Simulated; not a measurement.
# How fast a defect catches a hole: V_Cl in Li₂ZnCl₄

A Cl vacancy (V_Cl) in Li₂ZnCl₄ (Fd3̄m), in a supercell of 56 atoms. It takes up a hole and goes from charge 0 to +1, without light: the energy goes into the lattice (PBEsol curves).

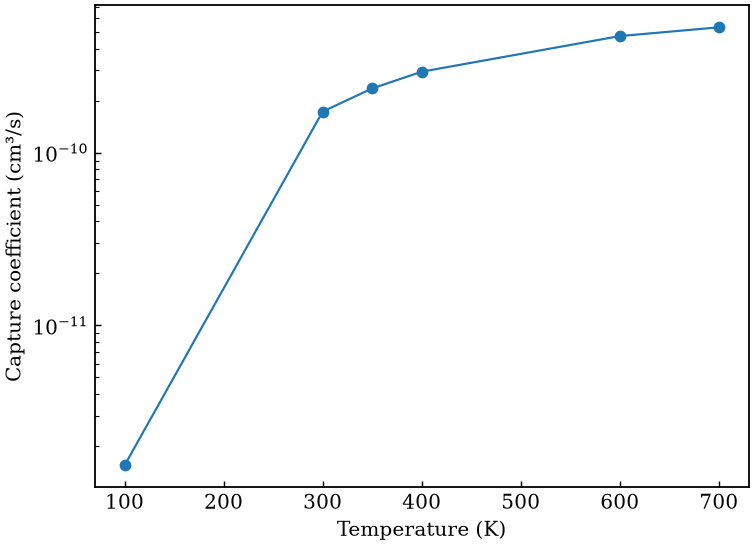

At 300 K the coefficient is 1.7 × 10⁻¹⁰ cm³/s. With 1 × 10¹⁵ such defects per cm³ a free hole would last about 5.8 × 10⁻⁶ s if nothing else caught it; capture with light isn't counted. From 100 to 700 K it changes by a factor of 340, upwards, as is usual for capture by vibrations. Only one effective coordinate of the defect is counted, no long-range polar vibration of the host. In PBEsol each capture sets 3.46 eV free, which goes into vibrations; as the gap is too small there, the true figure may well be larger. Such rates depend exponentially on the curves, so errors of a power of ten or more are common, and a semilocal functional misplaces the level. Whether Li₂ZnCl₄ takes this structure at room conditions isn't tested here.

Unless a measurement is named, the values are calculated.

Wall times in the study that this comes from, which may hold more runs than are used here, all on 4 threads of Arm Neoverse V1, shared host:

| run | level | formula | atoms | charge | k-mesh | cutoff | runs | wall time |
| --- | --- | --- | --- | --- | --- | --- | --- | --- |
| relaxation of atoms | PBEsol, spin-polarised | Li16Zn8Cl31 | 55 | 0 | 1×1×1 | 420 eV | 1 | 77 s |
| relaxation of atoms | PBEsol | Li16Zn8Cl31 | 55 | +1 | 1×1×1 | 420 eV | 1 | 51 s |
| relaxation of atoms | PBEsol | Li2ZnCl4 | 56 | 0 | 1×1×1 | 420 eV | 1 | 20 s |
| SCF and fields at the nuclei, from a saved state | PBEsol, spin-polarised | Li16Zn8Cl31 | 55 | 0 | 1×1×1 | 420 eV | 1 | 18 s |
| SCF, from a saved state | PBEsol | Li16Zn8Cl31 | 55 | +1 | 1×1×1 | 420 eV | 6 | 4.7 to 11 s each |
| SCF, from a saved state | PBEsol, spin-polarised | Li16Zn8Cl31 | 55 | 0 | 1×1×1 | 420 eV | 6 | 8.6 to 28 s each |
| SCF | PBEsol | Li2ZnCl4 | 56 | 0 | 1×1×1 | 420 eV | 1 | 17 s |
| SCF and bands | PBEsol | Li2ZnCl4 | 14 | 0 | 5×5×5 | 420 eV | 2 | 13 to 17 s each |
| SCF | PBEsol, spin-polarised | Li16Zn8Cl31 | 55 | 0 | 1×1×1 | 820 eV | 1 | 77 s |
| SCF, from a saved state | PBEsol, spin-polarised | Li16Zn8Cl31 | 55 | 0 | 1×1×1 | 820 eV | 4 | 66 s each |
| SCF and states at listed k-points, from a saved state | PBEsol | Li2ZnCl4 | 14 | 0 | 5×5×5 | 420 eV | 1 | 4.2 s |
| capture-carriers (post-processing) | PBEsol | Li16Zn8Cl31 | 55 | +1 | – | – | 1 | 1.7 s |

Each time is that of one step. Some steps read the files of earlier runs, which need not all be listed here.
